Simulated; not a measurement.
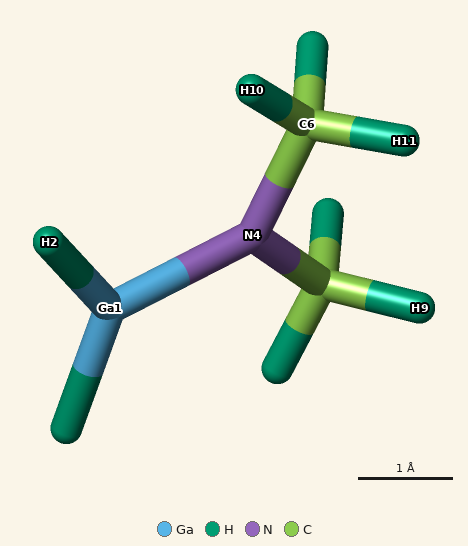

**Figure 1.** The starting structure (stick view, seen at a tilt; atoms are numbered from 1 in the order of the input). Sticks mark near contacts. Bond lengths as drawn: C–H 1.10 to 1.11 Å, C–N 1.45 Å, Ga–H 1.56 Å and Ga–N 1.82 Å.

**C$_{2}$H$_{8}$GaN: molecular dynamics (part 1 of 2)**

System: C$_{2}$H$_{8}$GaN (GaH2(NMe2)).
Method: RKS r2SCAN/6-31G*.

The geometry comes from this level: r2SCAN-D4/def2-SVP. Figures and captions count atoms from 1; the log counts them from 0 in places.

**Input file**
```yaml
crystal:
  periodic: [false, false, false]
  atoms:
    - {symbol: Ga, position_ang: [0.955996, 1.644118, 0.002124]}
    - {symbol: H, position_ang: [1.724353, 1.978385, -1.309524]}
    - {symbol: H, position_ang: [0.864314, 2.473357, 1.316100]}
    - {symbol: N, position_ang: [0.038598, 0.066923, -0.000321]}
    - {symbol: C, position_ang: [-0.733406, -0.409418, 1.125817]}
    - {symbol: C, position_ang: [0.007946, -0.838174, -1.127649]}
    - {symbol: H, position_ang: [-1.800774, -0.552364, 0.859177]}
    - {symbol: H, position_ang: [-0.687518, 0.304360, 1.962357]}
    - {symbol: H, position_ang: [-0.361235, -1.387918, 1.493029]}
    - {symbol: H, position_ang: [0.604476, -0.442941, -1.963909]}
    - {symbol: H, position_ang: [0.413658, -1.836159, -0.862585]}
    - {symbol: H, position_ang: [-1.026407, -1.000178, -1.494616]}
basis:
  gaussian: {orbitals: "6-31G*"}
hamiltonian: {xc: {name: r2SCAN}}
md: {timestep: 0.5 fs, n_steps: 15, ensemble: nve, temperature: 700, initial_velocities: maxwell_boltzmann, seed: 259}
scf: {omitted_lower_state_checks: [starts]}
```

Hardware: 4 threads of Arm Neoverse V2, 23 GiB of memory available, shared host.

Command:
```bash
dft run in.yaml --threads 4 --pin off --events-out ev --progress --plain --max-ram 3916MiB
```

**Output**
```
Functional definition: r2SCAN
  name "r2SCAN"
  cite "Furness, Kaplan, Ning, Perdew & Sun, J. Phys. Chem. Lett. 11, 8208 (2020) doi:10.1021/acs.jpclett.0c02405"
  cite "Furness, Kaplan, Ning, Perdew & Sun, J. Phys. Chem. Lett. 11, 9248 (2020) doi:10.1021/acs.jpclett.0c03077"
  parent r2scan
  parameter k0 = 0.174
  parameter k1 = 0.065
  parameter a1 = 4.9479
  exchange = r2scan_x(k0 = k0, k1 = k1, a1 = a1)
  correlation = r2scan_c
these checks for a lower state are left out or cut short: starts
1266 factors; their error is unknown
mean field evaluation 1: about -56053.2220 eV, gradient 6.3e1 eV
mean field evaluation 2: about -56007.3129 eV, gradient 1.4e2 eV
mean field evaluation 4: about -56061.8333 eV, gradient 8.8e0 eV
mean field evaluation 8: about -56061.9865 eV, gradient 2.0e-1 eV
mean field evaluation 16: about -56061.9254 eV, gradient 6.9e-5 eV
mean field -56061.92535997 eV, -2060.2377568409 hartree, gradient 6.8e-5 eV, S^2 0.000000; 0 other end points of the search recorded, 0 dependent functions left out
the calculation of the forces begins
reference -56061.92537443 eV, -2060.2377573723 hartree; 29, 29 occupied and 67, 67 virtual orbitals, 1266 factors
md step     0: t =     0.00 fs  T =   700.0 K  F+E_penalty+E_count = -56061.92535997 eV  E_kin = 0.904820 eV  conserved = -56061.02053997 eV  (25 SCF iters)
these checks for a lower state are left out or cut short: starts, cluster_reference, orbital_swaps, neighbouring_geometries, increment
1266 factors; their error is unknown
mean field -56061.91417187 eV, -2060.2373456860 hartree, gradient 2.3e-5 eV, S^2 0.000000; 0 other end points of the search recorded, 0 dependent functions left out
[... from here on the field's lines of each further geometry are left out, up to the last ...]
md step     1: t =     0.50 fs  T =   691.4 K  F+E_penalty+E_count = -56061.91417187 eV  E_kin = 0.893736 eV  conserved = -56061.02043551 eV  (30 SCF iters)
md step     2: t =     1.00 fs  T =   653.7 K  F+E_penalty+E_count = -56061.86476527 eV  E_kin = 0.844950 eV  conserved = -56061.01981571 eV  (30 SCF iters)
md step     3: t =     1.50 fs  T =   594.2 K  F+E_penalty+E_count = -56061.78684532 eV  E_kin = 0.768030 eV  conserved = -56061.01881537 eV  (31 SCF iters)
md step     4: t =     2.00 fs  T =   524.7 K  F+E_penalty+E_count = -56061.69593394 eV  E_kin = 0.678192 eV  conserved = -56061.01774183 eV  (29 SCF iters)
md step     5: t =     2.50 fs  T =   457.7 K  F+E_penalty+E_count = -56061.60862649 eV  E_kin = 0.591668 eV  conserved = -56061.01695896 eV  (29 SCF iters)
md step     6: t =     3.00 fs  T =   402.6 K  F+E_penalty+E_count = -56061.53706796 eV  E_kin = 0.520370 eV  conserved = -56061.01669809 eV  (30 SCF iters)
md step     7: t =     3.50 fs  T =   362.5 K  F+E_penalty+E_count = -56061.48545433 eV  E_kin = 0.468528 eV  conserved = -56061.01692631 eV  (29 SCF iters)
md step     8: t =     4.00 fs  T =   335.0 K  F+E_penalty+E_count = -56061.45046018 eV  E_kin = 0.433072 eV  conserved = -56061.01738803 eV  (30 SCF iters)
md step     9: t =     4.50 fs  T =   315.0 K  F+E_penalty+E_count = -56061.42501122 eV  E_kin = 0.407231 eV  conserved = -56061.01778057 eV  (31 SCF iters)
md step    10: t =     5.00 fs  T =   297.8 K  F+E_penalty+E_count = -56061.40287166 eV  E_kin = 0.384956 eV  conserved = -56061.01791600 eV  (31 SCF iters)
md step    11: t =     5.50 fs  T =   281.5 K  F+E_penalty+E_count = -56061.38162036 eV  E_kin = 0.363849 eV  conserved = -56061.01777181 eV  (32 SCF iters)
md step    12: t =     6.00 fs  T =   267.5 K  F+E_penalty+E_count = -56061.36315164 eV  E_kin = 0.345706 eV  conserved = -56061.01744538 eV  (32 SCF iters)
md step    13: t =     6.50 fs  T =   259.3 K  F+E_penalty+E_count = -56061.35229096 eV  E_kin = 0.335212 eV  conserved = -56061.01707893 eV  (32 SCF iters)
md step    14: t =     7.00 fs  T =   261.4 K  F+E_penalty+E_count = -56061.35462503 eV  E_kin = 0.337822 eV  conserved = -56061.01680333 eV  (32 SCF iters)
the calculation of the forces begins
reference -56061.37444193 eV, -2060.2175109766 hartree; 29, 29 occupied and 67, 67 virtual orbitals, 1266 factors
these checks for a lower state are left out or cut short: starts
1266 factors; their error is unknown
mean field evaluation 128: about -56061.3744 eV, gradient 2.5e-5 eV
mean field -56061.37442756 eV, -2060.2175104485 hartree, gradient 2.5e-5 eV, S^2 0.000000; 0 other end points of the search recorded, 0 dependent functions left out
the calculation of the forces begins
reference -56061.37444193 eV, -2060.2175109766 hartree; 29, 29 occupied and 67, 67 virtual orbitals, 1266 factors
md step    15: t =     7.50 fs  T =   276.7 K  F+E_penalty+E_count = -56061.37442756 eV  E_kin = 0.357716 eV  conserved = -56061.01671137 eV  (32 SCF iters)
```

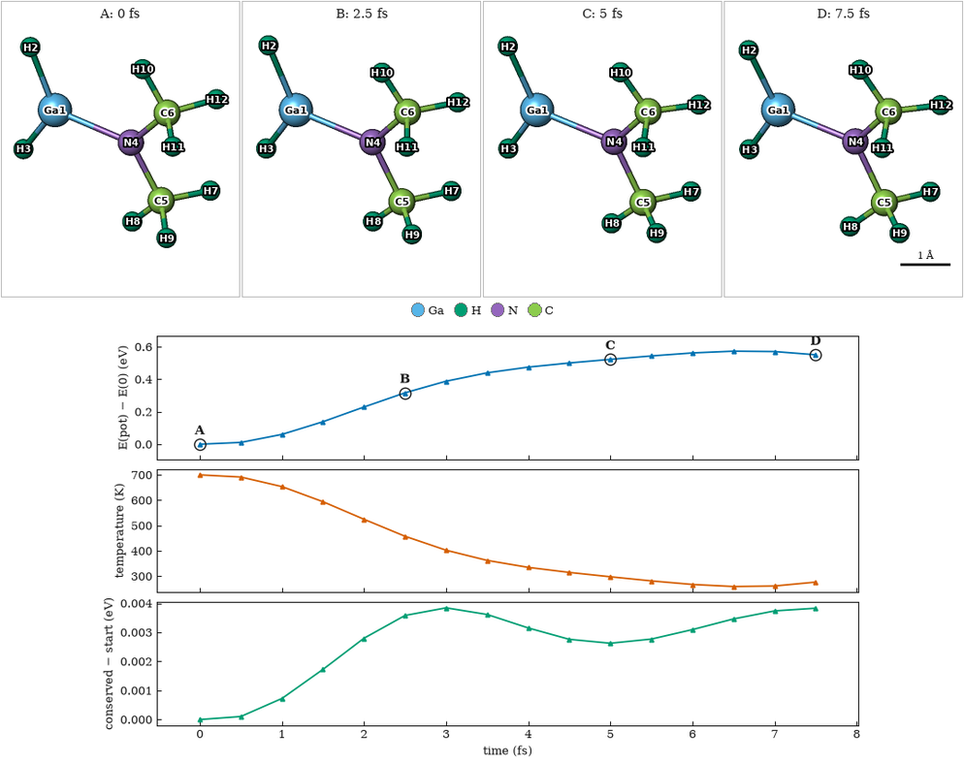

**Figure 2.** Frames of the molecular dynamics (ball-and-stick, seen at a tilt) above the curves, on which the letters mark them. The trajectory kept here has 16 frames over 7.5 fs. The temperature starts at 700 K, ranges from 259 to 700 K and averages 287 K over the second half. The potential energy ends 0.551 eV above its first value. The conserved quantity stays within 0.0038 eV. After an unweighted best fit of the last frame on the first, the root-mean-square displacement is 0.15 Å, and H11 has moved furthest (0.27 Å).

```
Total energy: -56061.37444193 eV, -2060.2175109766 hartree
Atom 0 at     0.953942     1.639334    -0.003855 Å, force     0.675263    -0.125538    -0.727957 eV/Å
Atom 1 at     1.951321     1.813260    -1.324259 Å, force    -0.801137     0.022060     0.913242 eV/Å
Atom 2 at     0.806121     2.450777     1.312502 Å, force     0.080257     0.172184     0.018571 eV/Å
Atom 3 at     0.001035     0.078016    -0.015258 Å, force    -0.213330     1.631651     1.382944 eV/Å
Atom 4 at    -0.735183    -0.429295     1.167669 Å, force     0.703399     0.028280    -0.481834 eV/Å
Atom 5 at     0.019772    -0.786878    -1.134111 Å, force     1.950076    -1.558167     0.090809 eV/Å
Atom 6 at    -1.799586    -0.462076     0.933981 Å, force    -0.507888     0.189950     0.088004 eV/Å
Atom 7 at    -0.560436     0.271416     2.055390 Å, force    -0.136587    -1.275088    -1.028284 eV/Å
Atom 8 at    -0.471792    -1.529934     1.320757 Å, force     0.159555     1.236388     0.401201 eV/Å
Atom 9 at     0.737242    -0.434718    -1.945769 Å, force    -1.554104     0.075115     0.517629 eV/Å
Atom 10 at     0.612868    -1.654301    -0.741895 Å, force    -0.757505    -0.509678    -0.616328 eV/Å
Atom 11 at    -1.000548    -1.115479    -1.411262 Å, force     0.402001     0.112845    -0.557997 eV/Å
Dipole moment:    -0.136353    -0.183983     0.034905 e Å
Checks for a lower state left out: starts
```

**Trajectory as extended XYZ (Å, eV, eV/Å), 16 frames, from step=0 to step=15**
```
12
Properties=species:S:1:pos:R:3:forces:R:3 step=0 time_fs=0.0 energy=-56061.92536 temperature=700.0
Ga    0.9560    1.6441    0.0021    0.0111   0.0188   0.0000
H     1.7244    1.9784   -1.3095    0.0179   0.0033  -0.0349
H     0.8643    2.4734    1.3161   -0.0060   0.0179   0.0345
N     0.0386    0.0669   -0.0003    0.0146   0.0255   0.0006
C    -0.7334   -0.4094    1.1258   -0.1879  -0.1248   0.2625
C     0.0079   -0.8382   -1.1276   -0.0147  -0.2246  -0.2629
H    -1.8008   -0.5524    0.8592    0.1619   0.0353   0.0001
H    -0.6875    0.3044    1.9624    0.0238  -0.0824  -0.1610
H    -0.3612   -1.3879    1.4930   -0.0228   0.1422  -0.0818
H     0.6045   -0.4429   -1.9639   -0.0827  -0.0204   0.1613
H     0.4137   -1.8362   -0.8626   -0.0500   0.1581   0.0002
H    -1.0264   -1.0002   -1.4946    0.1349   0.0510   0.0813
12
Properties=species:S:1:pos:R:3:forces:R:3 step=1 time_fs=0.5 energy=-56061.91417 temperature=691.4
Ga    0.9557    1.6439    0.0020    0.1565  -0.0369  -0.3540
H     1.7496    1.9694   -1.3247   -0.1522  -0.0523   0.2325
H     0.8603    2.4660    1.3087   -0.0041   0.1081   0.1457
N     0.0361    0.0664   -0.0022    0.0265   0.2330   0.1508
C    -0.7325   -0.4104    1.1313   -0.4735  -0.1632  -0.4735
C     0.0083   -0.8332   -1.1296   -0.0677  -0.4492   0.1952
H    -1.8046   -0.5507    0.8620    0.2647   0.1000   0.0452
H    -0.6813    0.2954    1.9550    0.0558   0.1811   0.2301
H    -0.3767   -1.3907    1.4733    0.1572  -0.1340   0.1058
H     0.6139   -0.4533   -1.9485    0.0412   0.2205  -0.2295
H     0.4337   -1.8155   -0.8521   -0.1123  -0.0352  -0.0114
H    -1.0259   -1.0070   -1.4822    0.1079   0.0278  -0.0369
12
Properties=species:S:1:pos:R:3:forces:R:3 step=2 time_fs=1.0 energy=-56061.86476 temperature=653.7
Ga    0.9555    1.6436    0.0019    0.2888  -0.1021  -0.6762
H     1.7746    1.9603   -1.3392   -0.3084  -0.0958   0.4679
H     0.8563    2.4589    1.3017   -0.0025   0.1972   0.2567
N     0.0336    0.0660   -0.0040    0.0363   0.4434   0.3008
C    -0.7316   -0.4114    1.1367   -0.7296  -0.2098  -1.2011
C     0.0086   -0.8283   -1.1315   -0.1268  -0.6745   0.6489
H    -1.8078   -0.5489    0.8649    0.3428   0.1614   0.0859
H    -0.6749    0.2868    1.9482    0.0933   0.4523   0.6321
H    -0.3919   -1.3939    1.4538    0.3264  -0.4079   0.2810
H     0.6234   -0.4632   -1.9337    0.1764   0.4545  -0.6192
H     0.4534   -1.7949   -0.8417   -0.1754  -0.2204  -0.0229
H    -1.0251   -1.0138   -1.4698    0.0788   0.0016  -0.1538
12
Properties=species:S:1:pos:R:3:forces:R:3 step=3 time_fs=1.5 energy=-56061.78685 temperature=594.2
Ga    0.9552    1.6433    0.0017    0.4059  -0.1719  -0.9595
H     1.7988    1.9510   -1.3527   -0.4480  -0.1278   0.6689
H     0.8522    2.4523    1.2953   -0.0010   0.2817   0.3622
N     0.0310    0.0657   -0.0058    0.0430   0.6526   0.4484
C    -0.7310   -0.4125    1.1419   -0.9366  -0.2613  -1.8619
C     0.0090   -0.8236   -1.1332   -0.1659  -0.8881   1.0582
H    -1.8101   -0.5467    0.8681    0.3913   0.2175   0.1204
H    -0.6683    0.2793    1.9428    0.1334   0.6952   1.0015
H    -0.4062   -1.3980    1.4350    0.4723  -0.6451   0.4321
H     0.6333   -0.4720   -1.9204    0.2951   0.6614  -0.9672
H     0.4727   -1.7749   -0.8314   -0.2407  -0.3882  -0.0372
H    -1.0241   -1.0205   -1.4579    0.0512  -0.0261  -0.2659
```

Timing: the run behind this (12 atoms in its input) took 28 s of wall time on 4 threads of Arm Neoverse V2. The machine was shared, so the time is rough. The program was a development build.
